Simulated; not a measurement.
# W: superlattices, part 3 of 4

This session works out the formation energy and gap of short-period superlattices, starting from W.

DFT PBE, scalar-relativistic, plane waves, PAW.

### Step 11. The log goes on: superlattice of 2 and 1 planes along [1 1 1]

The log, continued:

```text
Crystal: 3 atoms, lattice volume = 47.464 Å³
iter 1 solved again at ethr=9.85e-8 eV; its pass at ethr=3.10e-3 eV (dr2=3.94e-5 eV) is discarded
SCF iter   1: F=—  HF=-24087.549391 eV  |F-HF|=—  |Δ(HF+E_count)|=         —  Δρ=3.02e-4  dr2=3.75e-5  ethr=9.85e-8  ⟨swp⟩=2.0  Hψ=18133  notcnv=0
preconditioner: auto → Kerker (q_TF=auto, 2.652 Å⁻¹)  [metal: Δε(μ)=0.009 eV  Ē_g=6.699 eV  σ=0.100 eV  W_gap=0.05  n_scr=10 (ndim 8)  ℏωp=26.4 eV  f_vac=0.000  D(μ)=1.92/eV (n_scr^D=12)]
SCF iter   2: F=—  HF=-24087.549389 eV  |F-HF|=—  |Δ(HF+E_count)|=   2.41e-6  Δρ=1.54e-4  dr2=1.46e-5  ethr=9.37e-8  ⟨swp⟩=2.0  Hψ=3772  notcnv=0
SCF iter   3: F=—  HF=-24087.549388 eV  |F-HF|=—  |Δ(HF+E_count)|=   1.05e-6  Δρ=9.54e-5  dr2=3.12e-6  ethr=3.64e-8  ⟨swp⟩=2.0  Hψ=5161  notcnv=0
SCF iter   4: F=—  HF=-24087.549386 eV  |F-HF|=—  |Δ(HF+E_count)|=   1.71e-6  Δρ=1.90e-5  dr2=2.91e-7  ethr=7.80e-9  ⟨swp⟩=2.0  Hψ=4627  notcnv=0
SCF iter   5: F=—  HF=-24087.549386 eV  |F-HF|=—  |Δ(HF+E_count)|=  7.97e-10  Δρ=1.80e-5  dr2=1.04e-7  ethr=7.27e-10  ⟨swp⟩=2.0  Hψ=5265  notcnv=0
SCF iter   6: F=-24087.549386 eV  HF=-24087.549386 eV  |F-HF|=9.74e-9  |Δ(HF+E_count)|=   4.97e-8  Δρ=3.51e-6  dr2=4.67e-9  ethr=2.06e-10  ⟨swp⟩=4.7  Hψ=12029  notcnv=0
SCF 5 converged in 6 iterations: F = -24087.549386 eV  dr2 = 4.67e-9
relax step   5: F+E_penalty+E_count = -24087.54938597 eV  Δ(F+E_penalty+E_count) = -7.565e-5 eV  max|allowed force component| = 7.860e-4 eV/Å  Δτ_max = 0.0020 Å  P = +0.007 GPa  Ω = 47.464 Å³  energy of the carried Pulay correction = +2.850e-4 eV  (6 SCF iters, dr2 threshold 8.24e-8 eV, accepted)
Initial wavefunctions: pseudopotential atomic-orbital guess (no wavefunctions were taken with the density)
iter 1 solved again at ethr=2.26e-8 eV; its pass at ethr=3.10e-3 eV (dr2=9.05e-6 eV) is discarded
SCF iter   1: F=—  HF=-24087.549063 eV  |F-HF|=—  |Δ(HF+E_count)|=         —  Δρ=2.58e-4  dr2=8.88e-7  ethr=2.26e-8  ⟨swp⟩=3.8  Hψ=24660  notcnv=0
preconditioner: auto → Kerker (q_TF=auto, 2.652 Å⁻¹)  [metal: Δε(μ)=0.009 eV  Ē_g=6.699 eV  σ=0.100 eV  W_gap=0.05  n_scr=10 (ndim 8)  ℏωp=26.4 eV  f_vac=0.000  D(μ)=1.91/eV (n_scr^D=12)]
SCF iter   2: F=—  HF=-24087.549107 eV  |F-HF|=—  |Δ(HF+E_count)|=   4.45e-5  Δρ=1.32e-4  dr2=3.18e-7  ethr=2.22e-9  ⟨swp⟩=2.0  Hψ=4013  notcnv=0
SCF iter   3: F=—  HF=-24087.549122 eV  |F-HF|=—  |Δ(HF+E_count)|=   1.42e-5  Δρ=1.56e-5  dr2=3.02e-8  ethr=7.94e-10  ⟨swp⟩=2.0  Hψ=4707  notcnv=0
SCF iter   4: F=—  HF=-24087.549122 eV  |F-HF|=—  |Δ(HF+E_count)|=   4.70e-8  Δρ=2.40e-6  dr2=1.97e-9  ethr=7.56e-11  ⟨swp⟩=2.0  Hψ=5120  notcnv=0
SCF iter   5: F=—  HF=-24087.549122 eV  |F-HF|=—  |Δ(HF+E_count)|=   3.12e-9  Δρ=6.77e-7  dr2=1.07e-10  ethr=4.92e-12  ⟨swp⟩=2.0  Hψ=4943  notcnv=0
SCF iter   6: F=-24087.549122 eV  HF=-24087.549122 eV  |F-HF|=2.91e-11  |Δ(HF+E_count)|=  2.91e-10  Δρ=1.89e-7  dr2=1.42e-11  ethr=1.00e-12  ⟨swp⟩=6.1  Hψ=15965  notcnv=0
SCF 6 converged in 6 iterations: F = -24087.549122 eV  dr2 = 1.42e-11
relax step   6: F+E_penalty+E_count = -24087.54912159 eV  Δ(F+E_penalty+E_count) = +2.644e-4 eV  max|allowed force component| = 7.272e-4 eV/Å  Δτ_max = 0.0000 Å  P = +0.005 GPa  Ω = 47.464 Å³  stress off target by 3.18e-2 GPa  SCF on the basis re-selected at this cell (its energy is not comparable with the rows above)  (6 SCF iters)
basis re-selected at this cell: Δ(F+E_penalty+E_count) = +2.644e-4 eV, ΔP = -0.002 GPa vs the last step (what re-selecting the basis moved, of the pressure what is left beyond the Pulay correction that the steps carried, after the strain that the cell walked since its last selection, with what the two solves' SCF thresholds leave and, on support functions, any second-order correction that the steps lacked; it is no measure of the basis error at this ecutwfc). This SCF's stress stands 3.18e-2 GPa from its target on what of the cell is left free (relax.cell.stress_tol is 5.00e-2 GPa) and its largest allowed force component is 7.27e-4 eV/Å (relax.f_tol is 1.00e-2 eV/Å): within both
SCF converged after 6 iterations
Free energy (F): -24087.549122 eV
Harris-Foulkes:  -24087.549122 eV  (|F-HF|=2.91e-11)
Internal energy: -24087.539549 eV  (E = F + TS)
E sigma→0 (E₀):  -24087.544335 eV
Entropy (-TS):   -0.009573 eV (-3.191 meV/atom)
Fermi energy:    18.349913 eV
--- Per-component energies (eV) ---
  E_band       = -132.355616
  E_kinetic    = 1029.366748
  E_local      = -2764.895624  (includes V_loc(G=0)·N_el)
  E_nonlocal   = 611.003172
  E_hartree    = 1080.337155
  E_xc         = -671.041359
  E_vxc        = -529.505914  (∫ρ·V_xc dr)
  E_paw        = -18948.258375  (= ΣΔE_a)
  E_vpaw       = -638.997672  (= ΣTr[D̂ρ^β])
  E_aug_tail   = -0.000476  (compensation charges beyond the density's cutoff)
  E_ewald      = -4424.050788
  E_smearing   = -0.009573  (= −TS)
  E_closure    = 0.000000  (closes the sum)
  Σ components = -24087.549122   (vs F -24087.549122, Δ=0.00e0)
--- Forces (eV/Å), atoms counted from 1 ---
  atom   1  W     -0.00000000     0.00000000    -0.00072721
  atom   2  W      0.00000000    -0.00000000     0.00072721
  atom   3  Zn     0.00000000    -0.00000000     0.00000000
  max |Σ_I F_I| component: 2.31e-18 eV/Å
--- Stress (GPa, compression-positive) ---
       -0.008207      -0.000000      -0.000000
       -0.000000      -0.008207       0.000000
       -0.000000       0.000000       0.031806
  P = ⅓ Tr σ = 0.0051 GPa (0.051 kbar)
--- Band table (eV; the first three rows and the last of 146) ---
  k-point 0: bands = ["-55.4874", "-55.4462", "-20.1251", "-19.6257", "-19.1264", "-19.1264", "-19.0719", "-19.0719", "8.6810", "10.5315", "11.0665", "11.0665", "11.4310", "11.4310", "11.7901", "12.7119", "15.8710", "16.6544", "17.8992", "17.8992", "18.1937", "18.1937", "20.8310", "20.8310"]
  k-point 1: bands = ["-55.4874", "-55.4462", "-20.1246", "-19.6263", "-19.1264", "-19.1264", "-19.0719", "-19.0719", "8.7905", "10.5068", "11.0665", "11.0665", "11.3918", "11.4313", "11.4313", "12.9253", "16.0123", "16.7532", "17.9056", "17.9056", "18.1818", "18.1818", "20.8234", "20.8234"]
  k-point 2: bands = ["-55.4874", "-55.4462", "-20.1235", "-19.6276", "-19.1264", "-19.1264", "-19.0719", "-19.0719", "9.0948", "10.3346", "10.8627", "11.0667", "11.0667", "11.4320", "11.4320", "13.1354", "16.1760", "17.0913", "17.9200", "17.9200", "18.1564", "18.1564", "20.8089", "20.8089"]
  k-point 145: bands = ["-55.3589", "-55.3589", "-19.9352", "-19.9352", "-19.9296", "-19.7991", "-19.6181", "-19.6181", "10.9687", "10.9687", "11.0635", "11.0635", "11.1901", "14.9369", "15.3517", "15.3517", "16.0674", "16.3770", "16.7497", "16.7497", "19.1484", "19.8898", "19.8898", "22.3886"]
--- Relaxed structure (5 steps of the walk, 4 accepted, 1 SCFs on fresh bases) ---
  F+E_penalty+E_count = -24087.54912159 eV   max|allowed force component| = 7.272e-4 eV/Å   (the final SCF, on the basis selected at the relaxed cell)
  cell:  # Å, volume = 47.4637 Å³
    - [2.784981298736614, -2.8419083240069315e-11, 1.5233384547549911e-18]
    - [-1.3924906493436953, 2.411864553784696, -7.616692273774969e-19]
    - [3.731401919699857e-18, -3.8074524722028485e-29, 7.066201302118531]
  atoms:
    - { symbol: W, position: [-1.5546708187320273e-18, 4.223377264951865e-34, -0.004950889372482288] }
    - { symbol: W, position: [0.3333333333333333, 0.6666666666666666, 0.3382842227058156] }
    - { symbol: Zn, position: [0.6666666666666666, 0.3333333333333333, 0.6666666666666665] }
--- Löwdin populations: 3 sites ---
  site symbol       q [e]
     0      W     14.0974
     1      W     14.0974
     2     Zn     11.1133
  spilling = 0.017297 (of n_electrons = 40.000000)
```

Wall time 32 s (2 threads of Arm Neoverse V1, shared host); peak memory 0.45 GiB.

Step by step:

```
step  energy from step 1 (eV/cell)  largest force component (eV/Å)  pressure (GPa)  volume (Å³)
   1                        0.0000                          0.9436           -1.82        48.03
  2x                        0.2576                          1.8461            5.03        46.71
   3                       -0.0775                          0.2241           -1.84        47.79
   4                       -0.0817                          0.0363            0.01        47.44
   5                       -0.0818                          0.0008            0.01        47.46
   6                       -0.0815                          0.0007            0.01        47.46
```

Step 1 is the start. Step 6 repeats the geometry before on a plane-wave basis chosen anew for that cell, so the energy can jump there without any move; the table keeps such jumps. 1 step was tried and not accepted (marked x).

| input's cell | before | after | change |
| --- | --- | --- | --- |
| a (Å) | 2.829 | 2.785 | -1.6 % |
| b (Å) | 2.829 | 2.785 | -1.6 % |
| c (Å) | 6.929 | 7.066 | +2.0 % |
| volume (Å³/atom) | 16.01 | 15.82 | -1.2 % |

The largest move, 0.03 Å, apart from the change of the cell, is shared by several atoms, W2 among them.

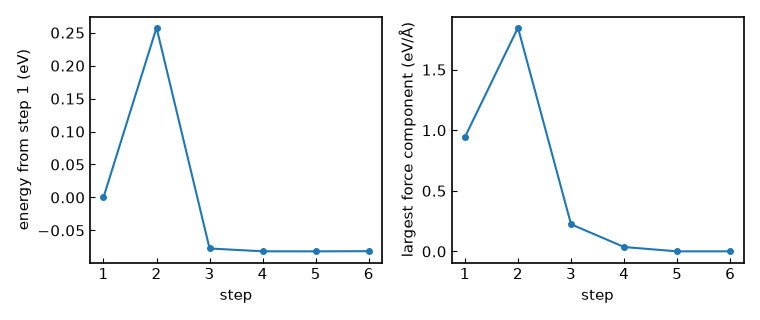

Energy and largest force along the relaxation.

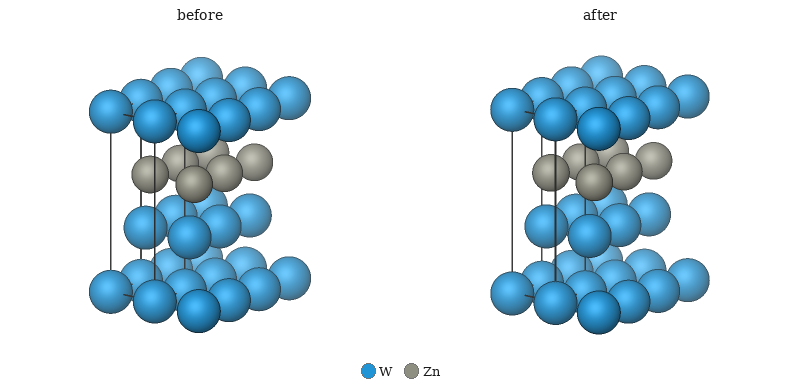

Before and after, at one scale, seen slightly off an axis. 2×3×1 cells are drawn; atoms on the faces stand again on the opposite ones.

Site by site:

```
atom  Löwdin electrons
  W1             14.10
  W2             14.10
 Zn3             11.11
```

The Löwdin counts miss 0.69 of the 40 electrons, which the atomic orbitals do not span, so they are no charges.

Derived from the relaxed structure:

```
formation energy (meV/atom) : 47.3
volume (Å³/atom)            : 15.82
gap on the mesh (eV)        : 0
```

### Step 12. The 1/1 superlattice along [001]

It is made as the one before and holds 1 W, 1 Zn.

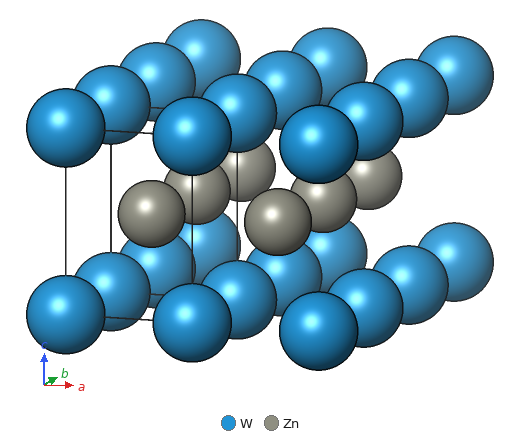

The cell before any run, seen slightly off an axis (tungsten blue, zinc grey). 2×3×1 cells are drawn; atoms on the faces stand again on the opposite ones.

### Step 13. Relaxing it

The input, input.yaml:

```yaml
crystal:
  lattice:
    - [2.8161001253, 0.0, 0.0]
    - [0.0, 2.8161001253, 0.0]
    - [0.0, 0.0, 3.9825669902]
  atoms:
    - { symbol: W, position: [0.0, 0.0, 0.0] }
    - { symbol: Zn, position: [0.5, 0.5, 0.5] }
basis:
  ecutwfc: 420
kpoints:
  mp_grid: { grid: [12, 12, 10] }
hamiltonian:
  xc: pbe
scf:
  occupations: { method: gaussian, width: 0.1 }
output:
  forces: true
  stress: true
  eigenvalues: true
  populations: true
relax:
  adjacent_minimum: "off"
  f_tol: 0.01
  max_steps: 45
  cell: { stress_tol: 0.05 }
```

Command:

```
$ dft run input.yaml --threads 2 --pin off --max-ram 5120MiB --backend cpu --events-out ev --progress --plain --runs-dir out
```

The log of the run, cut to the lines that bear on the results:

```text
Warning: RAYON_NUM_THREADS=2 ignored (pool sized by the plan → 2); use --threads N
[...]
[... 4 set-up lines as earlier in the session ...]
[...]
Crystal: 2 atoms, lattice volume = 31.583 Å³
[...]
relax step   4: F+E_penalty+E_count = -13703.19210156 eV  Δ(F+E_penalty+E_count) = -4.781e-3 eV  max|allowed force component| = 5.029e-30 eV/Å  Δτ_max = 0.0000 Å  P = +0.520 GPa  Ω = 30.243 Å³  energy of the carried Pulay correction = +8.433e-4 eV  (6 SCF iters, dr2 threshold 2.00e-7 eV, accepted)
[...]
SCF iter   4: F=-13703.192361 eV  HF=-13703.192361 eV  |F-HF|=4.08e-8  |Δ(HF+E_count)|=   1.08e-7  Δρ=1.59e-5  dr2=3.49e-8  ethr=7.91e-10  ⟨swp⟩=2.1  Hψ=4308  notcnv=0
[...]
```

(Continued in part 4 of 4.)
